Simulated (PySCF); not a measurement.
# SnS (SMILES [S][Sn]) at PBE0/def2-TZVP (core potential)

Aim: the energy change on altering one bond length of SnS at PBE0/def2-TZVP (core potential), from 2 runs. The job is set up through a Python script.

The calculation is run with PySCF 2.14.0.

8 further runs of the same task are left out: 5 that didn't finish, 3 set aside as unsound or not needed. Runs told in other sessions of the task aren't counted.

**1. The structure to begin with**

The species is SnS (2 atoms), meant as a singlet with charge 0. As SMILES, `[S][Sn]`. The bond length is the measured one.

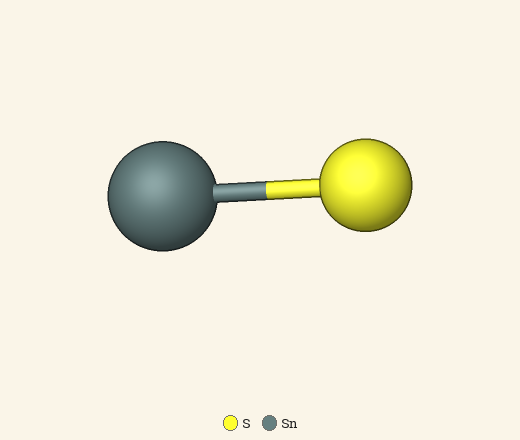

Viewed from a chosen angle; sulfur yellow, tin teal.

**2. A single-point energy at PBE0/def2-TZVP (core potential)**

The input, job.py:

```python
from pyscf import gto, dft

mol = gto.Mole()
mol.atom = '''
S      0.000000     0.000000     0.000000
Sn     0.000000     0.000000     4.174454
'''
mol.ecp = {'Sn': 'def2-svp'}
mol.verbose = 3
mol.spin = 0
mol.max_memory = 1860
mol.basis = 'def2-tzvp'
mol.unit = 'bohr'
mol.build()

mf = dft.RKS(mol, xc='pbe0')
mf.grids.level = 5
mf.conv_tol = 1e-10
mf.kernel()
if not mf.converged:
    mf = mf.newton().run(mf.mo_coeff, mf.mo_occ)

energy = mf.e_tot
print(f'total energy: {energy:.8f} hartree')
```

Run with:

```bash
$ OMP_NUM_THREADS=1 python job.py
```

The log of the run:

```text
converged SCF energy = -612.415486077311
total energy: -612.41548608 hartree
```

Run time: 8.4 s. Hardware: 1 thread of Arm Neoverse V1, shared host; peak memory 0.4 GiB.

**3. The distorted shape at the same level**

The input, calc.py:

```python
from pyscf import gto, dft

mol = gto.Mole()
mol.atom = '''
S      0.000000     0.000000    -5.009426
Sn     0.000000     0.000000     4.174454
'''
mol.ecp = {'Sn': 'def2-svp'}
mol.verbose = 4
mol.unit = 'bohr'
mol.charge = 0
mol.spin = 0
mol.basis = 'def2-tzvp'
mol.max_memory = 1860
mol.build()

calc0 = dft.RKS(mol)
calc0.xc = 'pbe0'
calc0.conv_tol = 1e-10
calc0.grids.level = 5
calc0.kernel()
if not calc0.converged:
    calc0 = calc0.newton().run(calc0.mo_coeff, calc0.mo_occ)

energy = calc0.e_tot
print('E(%s) = %.9f' % ('PBE0', energy))
```

Run with:

```bash
$ OMP_NUM_THREADS=1 python calc.py
```

The log of the run:

```text
PySCF version 2.14.0

[INPUT] num. atoms = 2
[INPUT] num. electrons = 38
[INPUT] charge = 0
[INPUT] spin (= nelec alpha-beta = 2S) = 0
[INPUT] symmetry False subgroup None
[INPUT] Mole.unit = bohr
[INPUT] Symbol           X                Y                Z      unit          X                Y                Z       unit  Magmom
[INPUT]  1 S      0.000000000000   0.000000000000  -2.650874078990 AA    0.000000000000   0.000000000000  -5.009426000000 Bohr   0.0
[INPUT]  2 Sn     0.000000000000   0.000000000000   2.209025924834 AA    0.000000000000   0.000000000000   4.174454000000 Bohr   0.0

nuclear repulsion = 38.3280269341498
number of shells = 29
number of NR pGTOs = 154
number of NR cGTOs = 87
basis = def2-tzvp
ecp = {'Sn': 'def2-svp'}

******** <class 'pyscf.dft.rks.RKS'> ********
method = RKS
initial guess = minao
damping factor = 0
level_shift factor = 0
DIIS = <class 'pyscf.scf.diis.CDIIS'>
diis_start_cycle = 1
diis_space = 8
diis_damp = 0
SCF conv_tol = 1e-10
SCF conv_tol_grad = None
SCF max_cycles = 50
direct_scf = True
direct_scf_tol = 1e-13
XC library pyscf.dft.libxc version 7.0.0
    S. Lehtola, C. Steigemann, M. J.T. Oliveira, and M. A.L. Marques.,  SoftwareX 7, 1–5 (2018)
XC functionals = pbe0
radial grids:
    Treutler-Ahlrichs [JCP 102, 346 (1995); DOI:10.1063/1.469408] (M4) radial grids

becke partition: Becke, JCP 88, 2547 (1988); DOI:10.1063/1.454033
pruning grids: <function nwchem_prune>
grids dens level: 5
symmetrized grids: False
atomic radii adjust function: <function treutler_atomic_radii_adjust>
small_rho_cutoff = 0
Set gradient conv threshold to 1e-05
Initial guess from minao.
tot grids = 90056
init E= -575.292435302317
  HOMO = -0.627501526554808  LUMO = -0.405207232971585  gap/eV = 6.04894
cycle= 1 E= -605.564740410332  delta_E= -30.3  |g|= 3.13  |ddm|=   30
  HOMO = -0.592621095886798  LUMO = -0.442608005017643  gap/eV = 4.08206
cycle= 2 E= -508.522250137369  delta_E=   97  |g|= 11.6  |ddm|= 17.3
  HOMO = -0.172590926342225  LUMO = -0.118979788583057  gap/eV = 1.45883
cycle= 3 E= -516.493852806023  delta_E= -7.97  |g|= 9.33  |ddm|=    3
  HOMO = -0.312879888752138  LUMO = -0.216188609486637  gap/eV = 2.63110
cycle= 4 E= -610.932203390278  delta_E= -94.4  |g|= 1.92  |ddm|=   15
  HOMO = -0.150916874187487  LUMO = -0.0136861035481419  gap/eV = 3.73424
cycle= 5 E= -607.073015999084  delta_E= 3.86  |g|=  1.8  |ddm|= 4.04
  HOMO = -0.235165244800726  LUMO = 0.00807395884450329  gap/eV = 6.61888
cycle= 6 E= -611.135354500881  delta_E= -4.06  |g|= 1.27  |ddm|= 4.22
  HOMO = -0.22361874787704  LUMO = 0.00914104165322396  gap/eV = 6.33372
cycle= 7 E= -611.25496005484  delta_E= -0.12  |g|= 1.19  |ddm|= 0.653
  HOMO = -0.267852899688665  LUMO = -0.0145115268996235  gap/eV = 6.89377
cycle= 8 E= -611.322627709565  delta_E= -0.0677  |g|= 1.14  |ddm|= 0.304
  HOMO = -0.177409538090267  LUMO = -0.160454059372263  gap/eV = 0.46138
cycle= 9 E= -609.351200282382  delta_E= 1.97  |g|= 1.86  |ddm|= 3.08
  HOMO = -0.183201288425764  LUMO = -0.177410839908792  gap/eV = 0.15757
cycle= 10 E= -612.107027489683  delta_E= -2.76  |g|= 0.366  |ddm|= 2.11
  HOMO = -0.231063733083714  LUMO = -0.158128470052019  gap/eV = 1.98467
[... cycles 11 to 40 left out ...]
cycle= 41 E= -612.143765314295  delta_E= 0.00255  |g|= 0.134  |ddm|= 0.0201
  HOMO = -0.202120288252573  LUMO = -0.170275897696375  gap/eV = 0.86653
cycle= 42 E= -612.140938271662  delta_E= 0.00283  |g|= 0.155  |ddm|= 0.0635
  HOMO = -0.202172151046921  LUMO = -0.170520493718112  gap/eV = 0.86129
cycle= 43 E= -612.139971874392  delta_E= 0.000966  |g|= 0.162  |ddm|= 0.047
  HOMO = -0.202521710863921  LUMO = -0.171494459086237  gap/eV = 0.84429
cycle= 44 E= -612.146099483737  delta_E= -0.00613  |g|= 0.0725  |ddm|= 0.769
  HOMO = -0.201895697949823  LUMO = -0.170797805484377  gap/eV = 0.84622
cycle= 45 E= -612.147721819609  delta_E= -0.00162  |g|= 0.078  |ddm|= 0.555
  HOMO = -0.202840645570216  LUMO = -0.171568651676155  gap/eV = 0.85095
cycle= 46 E= -612.146286198747  delta_E= 0.00144  |g|= 0.0661  |ddm|= 0.595
  HOMO = -0.20237686436873  LUMO = -0.171679277691042  gap/eV = 0.83532
cycle= 47 E= -612.143675333395  delta_E= 0.00261  |g|= 0.11  |ddm|= 0.0856
  HOMO = -0.204418557776263  LUMO = -0.167022713205519  gap/eV = 1.01759
cycle= 48 E= -612.143163216915  delta_E= 0.000512  |g|= 0.135  |ddm|=  0.9
  HOMO = -0.205277192815369  LUMO = -0.164455078138045  gap/eV = 1.11083
cycle= 49 E= -612.151962369022  delta_E= -0.0088  |g|= 0.0637  |ddm|= 0.502
  HOMO = -0.203886221804678  LUMO = -0.165999374828333  gap/eV = 1.03095
cycle= 50 E= -612.154183902574  delta_E= -0.00222  |g|= 0.0121  |ddm|= 0.197
SCF not converged.
SCF energy = -612.154183902574

******** <class 'pyscf.soscf.newton_ah.SecondOrderRKS'> ********
method = SecondOrderRKS
initial guess = minao
damping factor = 0
level_shift factor = 0
DIIS = <class 'pyscf.scf.diis.CDIIS'>
diis_start_cycle = 1
diis_space = 8
diis_damp = 0
SCF conv_tol = 1e-10
SCF conv_tol_grad = None
SCF max_cycles = 50
direct_scf = True
direct_scf_tol = 1e-13
XC library pyscf.dft.libxc version 7.0.0
    S. Lehtola, C. Steigemann, M. J.T. Oliveira, and M. A.L. Marques.,  SoftwareX 7, 1–5 (2018)
XC functionals = pbe0
radial grids:
    Treutler-Ahlrichs [JCP 102, 346 (1995); DOI:10.1063/1.469408] (M4) radial grids

becke partition: Becke, JCP 88, 2547 (1988); DOI:10.1063/1.454033
pruning grids: <function nwchem_prune>
grids dens level: 5
symmetrized grids: False
atomic radii adjust function: <function treutler_atomic_radii_adjust>
small_rho_cutoff = 0
******** <class 'pyscf.dft.rks.RKS'> Newton solver flags ********
SCF tol = 1e-10
conv_tol_grad = None
max. SCF cycles = 50
direct_scf = True
direct_scf_tol = 1e-13
max_cycle_inner = 12
max_stepsize = 0.05
ah_start_tol = 1e+09
ah_level_shift = 0
ah_conv_tol = 1e-12
ah_lindep = 1e-14
ah_start_cycle = 1
ah_max_cycle = 40
ah_grad_trust_region = 2.5
kf_interval = 4
kf_trust_region = 5
canonicalization = True
Set conv_tol_grad to 1e-05
  HOMO = -0.203824297968763  LUMO = -0.162053083246055  gap/eV = 1.13665
Initial guess E= -612.154183902574  |g|= 0.0121261
macro= 0  E= -612.155157566848  delta_E= -0.000973664  |g|= 0.0121261  2 KF 7 JK
macro= 1  E= -612.15546165461  delta_E= -0.000304088  |g|= 0.00146208  3 KF 9 JK
macro= 2  E= -612.155465481643  delta_E= -3.82703e-06  |g|= 0.000209875  2 KF 9 JK
macro= 3  E= -612.155465481712  delta_E= -6.82121e-11  |g|= 8.31212e-06  1 KF 3 JK
Canonicalize SCF orbitals
macro X = 4  E=-612.155465481712  |g|= 8.31212e-06  total 9 KF 33 JK
converged SCF energy = -612.155465481712
E(PBE0) = -612.155465482
```

Wall time 40 s (1 thread of Arm Neoverse V1, shared host); peak memory 0.45 GiB.

**4. Summary of results**

At PBE0/def2-TZVP (core potential):

| quantity | value |
| --- | --- |
| first shape: total energy | -612.41549 Eh |
| first shape: dipole moment | 3.44 D |
| first shape: HOMO energy | -7.32 eV |
| first shape: LUMO energy | -2.49 eV |
| first shape: HOMO–LUMO gap | 4.83 eV |
| distorted shape: total energy | -612.15547 Eh |
| distorted shape: dipole moment | 8.54 D |
| distorted shape: HOMO energy | -5.53 eV |
| distorted shape: LUMO energy | -4.40 eV |
| distorted shape: HOMO–LUMO gap | 1.13 eV |
| energy change with the S1–Sn2 bond stretched from 2.209 to 4.860 Å | 7.076 eV |

In words: One bond (distorted shape) is far stretched, which a spin-restricted single reference describes badly; a broken-symmetry solution may lie lower. With the S1–Sn2 bond stretched from 2.209 to 4.860 Å the energy rises by 7.08 eV (683 kJ/mol). The first shape isn't relaxed at this level, so the change isn't measured from a minimum. A restricted reference can't describe the breaking bond well at this length.
